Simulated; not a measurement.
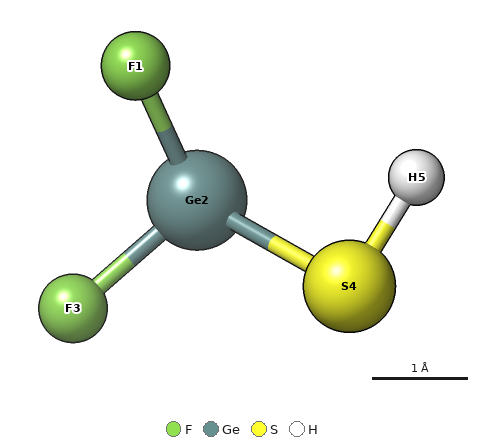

The structure as given in the input (ball-and-stick view, seen at a tilt; atoms are numbered from 1 in the order of the input). Sticks mark near contacts.

Molecular dynamics, with input and output: GeHSF2 (part 1 of 2)

The run: molecular dynamics of GeHSF2, multiplicity 2, SMILES [F][Ge]([F])[SH]. Method and program: UKS r2SCAN/def2-SVP.

The geometry comes from this level: PBE0-D4/def2-TZVP. Figures and captions count atoms from 1; the log counts them from 0 in places.

## Input
```yaml
crystal:
  periodic: [false, false, false]
  atoms:
    - {symbol: F, position_ang: [0.701894, 0.308426, 1.646319]}
    - {symbol: Ge, position_ang: [0.001687, -0.672784, 0.396392]}
    - {symbol: F, position_ang: [1.319598, -1.642417, -0.170641]}
    - {symbol: S, position_ang: [-0.588482, 0.587662, -1.344534]}
    - {symbol: H, position_ang: [-1.384796, 1.345413, -0.569036]}
basis:
  gaussian: {orbitals: def2-SVP}
magnetization: {spin_polarized: true, initial_magnetization: 1}
hamiltonian: {xc: {name: r2SCAN}}
md: {timestep: 2 fs, n_steps: 50, ensemble: nve, temperature: 1500, initial_velocities: maxwell_boltzmann, seed: 952}
```

Command:
```bash
dft run in.yaml --threads 4 --pin off --events-out ev --progress --plain --max-ram 10444MiB
```

## Output
```
Functional definition: r2SCAN
  name "r2SCAN"
  cite "Furness, Kaplan, Ning, Perdew & Sun, J. Phys. Chem. Lett. 11, 8208 (2020) doi:10.1021/acs.jpclett.0c02405"
  cite "Furness, Kaplan, Ning, Perdew & Sun, J. Phys. Chem. Lett. 11, 9248 (2020) doi:10.1021/acs.jpclett.0c03077"
  parent r2scan
  parameter k0 = 0.174
  parameter k1 = 0.065
  parameter a1 = 4.9479
  exchange = r2scan_x(k0 = k0, k1 = k1, a1 = a1)
  correlation = r2scan_c
910 factors; their error is unknown
mean field evaluation 1: about -72783.9721 eV, gradient 3.3e1 eV
mean field evaluation 2: about -72766.6729 eV, gradient 7.9e1 eV
mean field evaluation 4: about -72787.4350 eV, gradient 4.2e0 eV
mean field evaluation 8: about -72787.5376 eV, gradient 2.0e-1 eV
mean field evaluation 16: about -72787.4683 eV, gradient 1.6e-4 eV
mean field -72787.46827954 eV, -2674.8901221551 hartree, gradient 2.4e-5 eV, S^2 0.754412; 0 other end points of the search recorded, 0 dependent functions left out
the calculation of the forces begins
reference -72787.46828856 eV, -2674.8901224865 hartree; 34, 33 occupied and 49, 50 virtual orbitals, 910 factors
md step     0: t =     0.00 fs  T =  1500.0 K  F+E_penalty+E_count = -72787.46827954 eV  E_kin = 0.581670 eV  conserved = -72786.88660955 eV  (32 SCF iters)
these checks for a lower state are left out or cut short: starts, cluster_reference, orbital_swaps, neighbouring_geometries, increment
910 factors; their error is unknown
mean field -72787.44249736 eV, -2674.8891746776 hartree, gradient 1.7e-5 eV, S^2 0.754439; 0 other end points of the search recorded, 0 dependent functions left out
the calculation of the forces begins
reference -72787.44250650 eV, -2674.8891750135 hartree; 34, 33 occupied and 49, 50 virtual orbitals, 910 factors
md step     1: t =     2.00 fs  T =  1436.1 K  F+E_penalty+E_count = -72787.44249736 eV  E_kin = 0.556878 eV  conserved = -72786.88561901 eV  (35 SCF iters)
[... from here on the SCF iterations and repeated set-up lines of each step are left out, up to the last step ...]
md step     2: t =     4.00 fs  T =  1305.1 K  F+E_penalty+E_count = -72787.38827619 eV  E_kin = 0.506073 eV  conserved = -72786.88220340 eV  (36 SCF iters)
md step     3: t =     6.00 fs  T =  1212.8 K  F+E_penalty+E_count = -72787.35391854 eV  E_kin = 0.470293 eV  conserved = -72786.88362568 eV  (35 SCF iters)
md step     4: t =     8.00 fs  T =  1123.8 K  F+E_penalty+E_count = -72787.31989100 eV  E_kin = 0.435796 eV  conserved = -72786.88409538 eV  (35 SCF iters)
md step     5: t =    10.00 fs  T =  1034.1 K  F+E_penalty+E_count = -72787.28067948 eV  E_kin = 0.401018 eV  conserved = -72786.87966170 eV  (34 SCF iters)
md step     6: t =    12.00 fs  T =  1029.9 K  F+E_penalty+E_count = -72787.28292747 eV  E_kin = 0.399381 eV  conserved = -72786.88354687 eV  (34 SCF iters)
md step     7: t =    14.00 fs  T =  1037.9 K  F+E_penalty+E_count = -72787.28629032 eV  E_kin = 0.402465 eV  conserved = -72786.88382505 eV  (35 SCF iters)
md step     8: t =    16.00 fs  T =  1044.8 K  F+E_penalty+E_count = -72787.28692265 eV  E_kin = 0.405137 eV  conserved = -72786.88178551 eV  (35 SCF iters)
md step     9: t =    18.00 fs  T =  1103.9 K  F+E_penalty+E_count = -72787.31248984 eV  E_kin = 0.428067 eV  conserved = -72786.88442245 eV  (35 SCF iters)
md step    10: t =    20.00 fs  T =  1133.1 K  F+E_penalty+E_count = -72787.32537572 eV  E_kin = 0.439405 eV  conserved = -72786.88597098 eV  (36 SCF iters)
md step    11: t =    22.00 fs  T =  1081.7 K  F+E_penalty+E_count = -72787.30194273 eV  E_kin = 0.419456 eV  conserved = -72786.88248714 eV  (35 SCF iters)
md step    12: t =    24.00 fs  T =  1005.6 K  F+E_penalty+E_count = -72787.27532872 eV  E_kin = 0.389934 eV  conserved = -72786.88539460 eV  (35 SCF iters)
md step    13: t =    26.00 fs  T =   862.8 K  F+E_penalty+E_count = -72787.21912060 eV  E_kin = 0.334577 eV  conserved = -72786.88454371 eV  (36 SCF iters)
md step    14: t =    28.00 fs  T =   688.9 K  F+E_penalty+E_count = -72787.14866485 eV  E_kin = 0.267123 eV  conserved = -72786.88154143 eV  (36 SCF iters)
md step    15: t =    30.00 fs  T =   575.8 K  F+E_penalty+E_count = -72787.10652588 eV  E_kin = 0.223276 eV  conserved = -72786.88324998 eV  (36 SCF iters)
md step    16: t =    32.00 fs  T =   476.5 K  F+E_penalty+E_count = -72787.06909129 eV  E_kin = 0.184783 eV  conserved = -72786.88430797 eV  (35 SCF iters)
md step    17: t =    34.00 fs  T =   371.2 K  F+E_penalty+E_count = -72787.02391187 eV  E_kin = 0.143962 eV  conserved = -72786.87994941 eV  (37 SCF iters)
md step    18: t =    36.00 fs  T =   351.7 K  F+E_penalty+E_count = -72787.01928526 eV  E_kin = 0.136383 eV  conserved = -72786.88290191 eV  (34 SCF iters)
md step    19: t =    38.00 fs  T =   364.2 K  F+E_penalty+E_count = -72787.02472307 eV  E_kin = 0.141215 eV  conserved = -72786.88350785 eV  (38 SCF iters)
md step    20: t =    40.00 fs  T =   386.8 K  F+E_penalty+E_count = -72787.03108548 eV  E_kin = 0.149978 eV  conserved = -72786.88110794 eV  (37 SCF iters)
md step    21: t =    42.00 fs  T =   480.3 K  F+E_penalty+E_count = -72787.06946141 eV  E_kin = 0.186234 eV  conserved = -72786.88322707 eV  (37 SCF iters)
md step    22: t =    44.00 fs  T =   579.0 K  F+E_penalty+E_count = -72787.10997575 eV  E_kin = 0.224517 eV  conserved = -72786.88545909 eV  (37 SCF iters)
md step    23: t =    46.00 fs  T =   622.0 K  F+E_penalty+E_count = -72787.12340465 eV  E_kin = 0.241212 eV  conserved = -72786.88219300 eV  (36 SCF iters)
md step    24: t =    48.00 fs  T =   660.4 K  F+E_penalty+E_count = -72787.14132884 eV  E_kin = 0.256083 eV  conserved = -72786.88524613 eV  (37 SCF iters)
md step    25: t =    50.00 fs  T =   635.0 K  F+E_penalty+E_count = -72787.13172574 eV  E_kin = 0.246240 eV  conserved = -72786.88548581 eV  (37 SCF iters)
md step    26: t =    52.00 fs  T =   545.7 K  F+E_penalty+E_count = -72787.09382539 eV  E_kin = 0.211600 eV  conserved = -72786.88222502 eV  (36 SCF iters)
md step    27: t =    54.00 fs  T =   488.5 K  F+E_penalty+E_count = -72787.07288944 eV  E_kin = 0.189436 eV  conserved = -72786.88345345 eV  (35 SCF iters)
md step    28: t =    56.00 fs  T =   432.6 K  F+E_penalty+E_count = -72787.05267564 eV  E_kin = 0.167755 eV  conserved = -72786.88492049 eV  (36 SCF iters)
md step    29: t =    58.00 fs  T =   351.8 K  F+E_penalty+E_count = -72787.01683707 eV  E_kin = 0.136404 eV  conserved = -72786.88043313 eV  (36 SCF iters)
md step    30: t =    60.00 fs  T =   345.9 K  F+E_penalty+E_count = -72787.01681961 eV  E_kin = 0.134130 eV  conserved = -72786.88268961 eV  (35 SCF iters)
md step    31: t =    62.00 fs  T =   378.0 K  F+E_penalty+E_count = -72787.03028844 eV  E_kin = 0.146593 eV  conserved = -72786.88369518 eV  (36 SCF iters)
md step    32: t =    64.00 fs  T =   415.2 K  F+E_penalty+E_count = -72787.04225871 eV  E_kin = 0.160990 eV  conserved = -72786.88126847 eV  (37 SCF iters)
md step    33: t =    66.00 fs  T =   514.9 K  F+E_penalty+E_count = -72787.08276924 eV  E_kin = 0.199656 eV  conserved = -72786.88311351 eV  (37 SCF iters)
md step    34: t =    68.00 fs  T =   621.0 K  F+E_penalty+E_count = -72787.12613955 eV  E_kin = 0.240822 eV  conserved = -72786.88531724 eV  (36 SCF iters)
md step    35: t =    70.00 fs  T =   680.8 K  F+E_penalty+E_count = -72787.14586840 eV  E_kin = 0.264020 eV  conserved = -72786.88184872 eV  (37 SCF iters)
md step    36: t =    72.00 fs  T =   756.3 K  F+E_penalty+E_count = -72787.17803588 eV  E_kin = 0.293270 eV  conserved = -72786.88476568 eV  (37 SCF iters)
md step    37: t =    74.00 fs  T =   786.3 K  F+E_penalty+E_count = -72787.19044746 eV  E_kin = 0.304893 eV  conserved = -72786.88555432 eV  (33 SCF iters)
md step    38: t =    76.00 fs  T =   752.4 K  F+E_penalty+E_count = -72787.17405484 eV  E_kin = 0.291757 eV  conserved = -72786.88229802 eV  (37 SCF iters)
md step    39: t =    78.00 fs  T =   748.1 K  F+E_penalty+E_count = -72787.17358554 eV  E_kin = 0.290107 eV  conserved = -72786.88347844 eV  (37 SCF iters)
md step    40: t =    80.00 fs  T =   740.7 K  F+E_penalty+E_count = -72787.17294926 eV  E_kin = 0.287243 eV  conserved = -72786.88570660 eV  (35 SCF iters)
md step    41: t =    82.00 fs  T =   675.4 K  F+E_penalty+E_count = -72787.14366276 eV  E_kin = 0.261901 eV  conserved = -72786.88176175 eV  (35 SCF iters)
md step    42: t =    84.00 fs  T =   634.5 K  F+E_penalty+E_count = -72787.12918711 eV  E_kin = 0.246051 eV  conserved = -72786.88313612 eV  (36 SCF iters)
md step    43: t =    86.00 fs  T =   604.9 K  F+E_penalty+E_count = -72787.11858816 eV  E_kin = 0.234586 eV  conserved = -72786.88400194 eV  (36 SCF iters)
md step    44: t =    88.00 fs  T =   570.6 K  F+E_penalty+E_count = -72787.10235638 eV  E_kin = 0.221270 eV  conserved = -72786.88108678 eV  (37 SCF iters)
md step    45: t =    90.00 fs  T =   608.1 K  F+E_penalty+E_count = -72787.11811362 eV  E_kin = 0.235791 eV  conserved = -72786.88232303 eV  (38 SCF iters)
md step    46: t =    92.00 fs  T =   681.1 K  F+E_penalty+E_count = -72787.14893459 eV  E_kin = 0.264132 eV  conserved = -72786.88480292 eV  (36 SCF iters)
md step    47: t =    94.00 fs  T =   734.2 K  F+E_penalty+E_count = -72787.16616974 eV  E_kin = 0.284701 eV  conserved = -72786.88146824 eV  (35 SCF iters)
md step    48: t =    96.00 fs  T =   832.9 K  F+E_penalty+E_count = -72787.20708129 eV  E_kin = 0.322988 eV  conserved = -72786.88409330 eV  (36 SCF iters)
md step    49: t =    98.00 fs  T =   912.4 K  F+E_penalty+E_count = -72787.23999892 eV  E_kin = 0.353797 eV  conserved = -72786.88620204 eV  (35 SCF iters)
these checks for a lower state are left out or cut short: starts, cluster_reference, orbital_swaps, neighbouring_geometries, increment
910 factors; their error is unknown
mean field -72787.23666093 eV, -2674.8816103282 hartree, gradient 2.1e-5 eV, S^2 0.753186; 0 other end points of the search recorded, 0 dependent functions left out
the calculation of the forces begins
reference -72787.23666999 eV, -2674.8816106612 hartree; 34, 33 occupied and 49, 50 virtual orbitals, 910 factors
910 factors; their error is unknown
mean field evaluation 416: about -72787.2964 eV, gradient 1.1e0 eV
mean field -72787.23666093 eV, -2674.8816103282 hartree, gradient 2.1e-5 eV, S^2 0.753186; 1 other end points of the search recorded, 0 dependent functions left out
the calculation of the forces begins
reference -72787.23666999 eV, -2674.8816106612 hartree; 34, 33 occupied and 49, 50 virtual orbitals, 910 factors
md step    50: t =   100.00 fs  T =   912.1 K  F+E_penalty+E_count = -72787.23666093 eV  E_kin = 0.353697 eV  conserved = -72786.88296391 eV  (33 SCF iters)
```

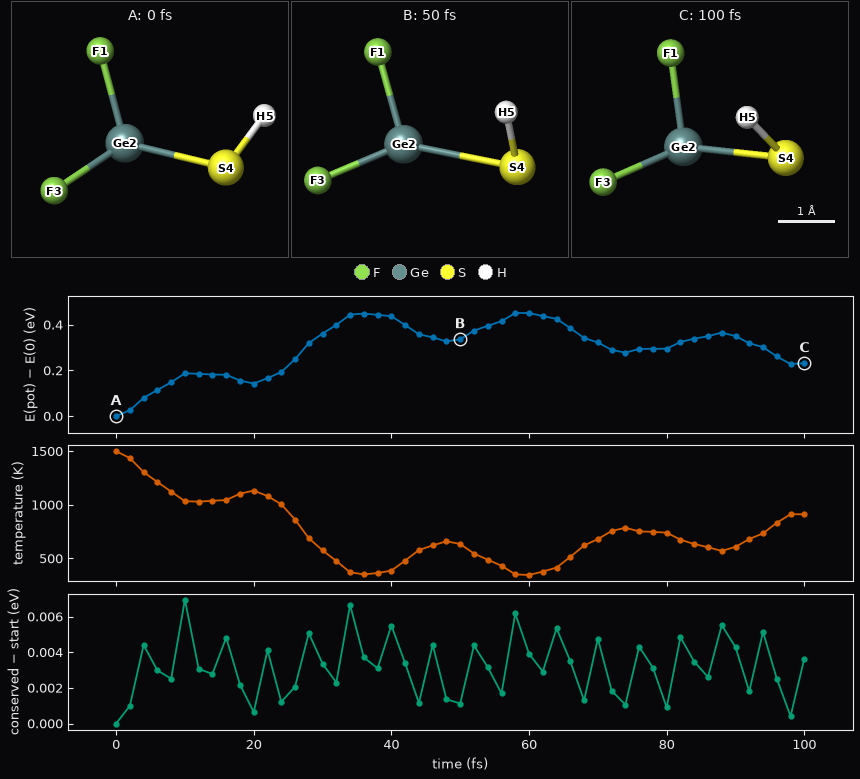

Frames of the molecular dynamics (ball-and-stick, seen at a tilt) above the curves, on which the letters mark them. The trajectory kept here has 51 frames over 100 fs. The temperature starts at 1500 K, ranges from 346 to 1500 K and averages 629 K over the second half. The potential energy ends 0.232 eV above its first value. The conserved quantity stays within 0.0069 eV. After an unweighted best fit of the last frame on the first, the root-mean-square displacement is 0.69 Å.

```
Total energy: -72787.23666999 eV, -2674.8816106612 hartree
Atom 0 at     0.587968     0.424660     1.470095 Å, force     0.303429     0.016066     0.516537 eV/Å
Atom 1 at     0.008140    -0.742078     0.328083 Å, force    -0.900662     0.065693     0.674570 eV/Å
Atom 2 at     1.426184    -1.659475     0.040595 Å, force     0.720228    -0.414169    -0.345210 eV/Å
Atom 3 at    -0.660671     0.687977    -1.197717 Å, force     0.788192     0.509359    -0.645083 eV/Å
Atom 4 at     0.584560     1.278471    -0.976617 Å, force    -0.911187    -0.176948    -0.200814 eV/Å
Dipole moment:    -0.218415    -0.025083    -0.142335 e Å
```

## Trajectory as extended XYZ (Å, eV, eV/Å), 51 frames, from step=0 to step=50
```
5
Properties=species:S:1:pos:R:3:forces:R:3 step=0 time_fs=0.0 energy=-72787.46828 temperature=1500.0
F     0.7019    0.3084    1.6463    0.1042   0.1416   0.1690
Ge    0.0017   -0.6728    0.3964   -0.2199  -0.1577   0.0592
F     1.3196   -1.6424   -0.1706    0.1748  -0.1172  -0.0660
S    -0.5885    0.5877   -1.3445    0.0709   0.0001  -0.2801
H    -1.3848    1.3454   -0.5690   -0.1300   0.1334   0.1179
5
Properties=species:S:1:pos:R:3:forces:R:3 step=1 time_fs=2.0 energy=-72787.44250 temperature=1436.1
F     0.6980    0.2947    1.6467    0.2258   0.3241   0.3482
Ge    0.0100   -0.6718    0.3917   -0.8617   0.0166   0.1192
F     1.3148   -1.6460   -0.1456    0.5651  -0.3688  -0.2913
S    -0.6027    0.5921   -1.3481   -0.3199   0.5161   0.0660
H    -1.3642    1.4604   -0.5931    0.3906  -0.4880  -0.2421
5
Properties=species:S:1:pos:R:3:forces:R:3 step=2 time_fs=4.0 energy=-72787.38828 temperature=1305.1
F     0.6945    0.2817    1.6478    0.3299   0.4869   0.5114
Ge    0.0178   -0.6708    0.3870   -1.4385   0.1925   0.1576
F     1.3112   -1.6504   -0.1212    0.9360  -0.6164  -0.4870
S    -0.6173    0.5972   -1.3516   -0.4087   0.7827   0.1413
H    -1.3287    1.5566   -0.6263    0.5814  -0.8458  -0.3233
5
Properties=species:S:1:pos:R:3:forces:R:3 step=3 time_fs=6.0 energy=-72787.35392 temperature=1212.8
F     0.6917    0.2696    1.6499    0.4065   0.6177   0.6396
Ge    0.0248   -0.6698    0.3824   -1.8951   0.3482   0.1659
F     1.3094   -1.6560   -0.0977    1.2375  -0.8235  -0.6346
S    -0.6324    0.6032   -1.3549   -0.1444   0.5404  -0.1218
H    -1.2709    1.6205   -0.6720    0.3956  -0.6828  -0.0490
5
Properties=species:S:1:pos:R:3:forces:R:3 step=4 time_fs=8.0 energy=-72787.31989 temperature=1123.8
F     0.6898    0.2588    1.6533    0.4489   0.7064   0.7158
Ge    0.0309   -0.6685    0.3779   -2.1834   0.4583   0.1462
F     1.3102   -1.6633   -0.0755    1.4245  -0.9544  -0.7212
S    -0.6477    0.6099   -1.3584    0.3021  -0.1803  -0.5972
H    -1.1980    1.6582   -0.7196    0.0079  -0.0300   0.4564
5
Properties=species:S:1:pos:R:3:forces:R:3 step=5 time_fs=10.0 energy=-72787.28068 temperature=1034.1
F     0.6887    0.2494    1.6582    0.4536   0.7476   0.7290
Ge    0.0358   -0.6670    0.3735   -2.2725   0.4967   0.1100
F     1.3138   -1.6725   -0.0548    1.4690  -0.9834  -0.7430
S    -0.6627    0.6164   -1.3626    0.5320  -0.7422  -0.8727
H    -1.1247    1.6948   -0.7496   -0.1822   0.4814   0.7767
5
Properties=species:S:1:pos:R:3:forces:R:3 step=6 time_fs=12.0 energy=-72787.28293 temperature=1029.9
F     0.6886    0.2416    1.6645    0.4214   0.7413   0.6747
Ge    0.0394   -0.6652    0.3691   -2.1609   0.4484   0.0724
F     1.3205   -1.6838   -0.0356    1.3660  -0.9019  -0.7064
S    -0.6769    0.6220   -1.3678    0.3488  -0.3729  -0.5715
H    -1.0585    1.7498   -0.7500    0.0247   0.0852   0.5309
5
Properties=species:S:1:pos:R:3:forces:R:3 step=7 time_fs=14.0 energy=-72787.28629 temperature=1037.9
F     0.6893    0.2353    1.6722    0.3564   0.6928   0.5556
Ge    0.0420   -0.6632    0.3648   -1.8777   0.3204   0.0459
F     1.3299   -1.6968   -0.0179    1.1313  -0.7182  -0.6278
S    -0.6908    0.6271   -1.3738    0.1438   0.3884  -0.0341
H    -0.9912    1.8081   -0.7300    0.2462  -0.6834   0.0605
5
Properties=species:S:1:pos:R:3:forces:R:3 step=8 time_fs=16.0 energy=-72787.28692 temperature=1044.8
F     0.6908    0.2303    1.6811    0.2660   0.6117   0.3817
Ge    0.0435   -0.6611    0.3605   -1.4732   0.1349   0.0409
F     1.3416   -1.7114   -0.0014    0.7998  -0.4571  -0.5276
S    -0.7045    0.6327   -1.3797    0.1491   0.7415   0.3087
H    -0.9146    1.8402   -0.7077    0.2582  -1.0310  -0.2038
5
Properties=species:S:1:pos:R:3:forces:R:3 step=9 time_fs=18.0 energy=-72787.31249 temperature=1103.9
F     0.6927    0.2266    1.6907    0.1596   0.5104   0.1692
Ge    0.0443   -0.6588    0.3562   -1.0051  -0.0839   0.0633
F     1.3550   -1.7268    0.0140    0.4177  -0.1540  -0.4241
S    -0.7180    0.6392   -1.3853    0.2864   0.4782   0.3278
H    -0.8281    1.8329   -0.6931    0.1415  -0.7508  -0.1362
5
Properties=species:S:1:pos:R:3:forces:R:3 step=10 time_fs=20.0 energy=-72787.32538 temperature=1133.1
F     0.6951    0.2240    1.7007    0.0467   0.4011  -0.0638
Ge    0.0445   -0.6566    0.3520   -0.5278  -0.3166   0.1124
F     1.3692   -1.7426    0.0286    0.0299   0.1557  -0.3300
S    -0.7312    0.6462   -1.3905    0.4017  -0.2418   0.0713
H    -0.7362    1.7968   -0.6839    0.0496   0.0016   0.2100
5
Properties=species:S:1:pos:R:3:forces:R:3 step=11 time_fs=22.0 energy=-72787.30194 temperature=1081.7
F     0.6975    0.2221    1.7105   -0.0634   0.2938  -0.2981
Ge    0.0444   -0.6546    0.3478   -0.0869  -0.5461   0.1845
F     1.3834   -1.7580    0.0424   -0.3265   0.4436  -0.2527
S    -0.7438    0.6530   -1.3957    0.4203  -0.7243  -0.0766
H    -0.6423    1.7607   -0.6665    0.0565   0.5330   0.4429
5
Properties=species:S:1:pos:R:3:forces:R:3 step=12 time_fs=24.0 energy=-72787.27533 temperature=1005.6
F     0.6998    0.2209    1.7198   -0.1629   0.1954  -0.5163
Ge    0.0443   -0.6528    0.3437    0.2865  -0.7531   0.2736
F     1.3970   -1.7726    0.0558   -0.6291   0.6922  -0.1960
S    -0.7560    0.6589   -1.4009    0.5141  -0.3423   0.3281
H    -0.5463    1.7451   -0.6322   -0.0086   0.2077   0.1106
```

Run time: the run behind this (5 atoms in its input) took 1.8 min of wall time on 4 threads of Intel Xeon Platinum 8488C. The host was shared with other jobs. The program was a development build.
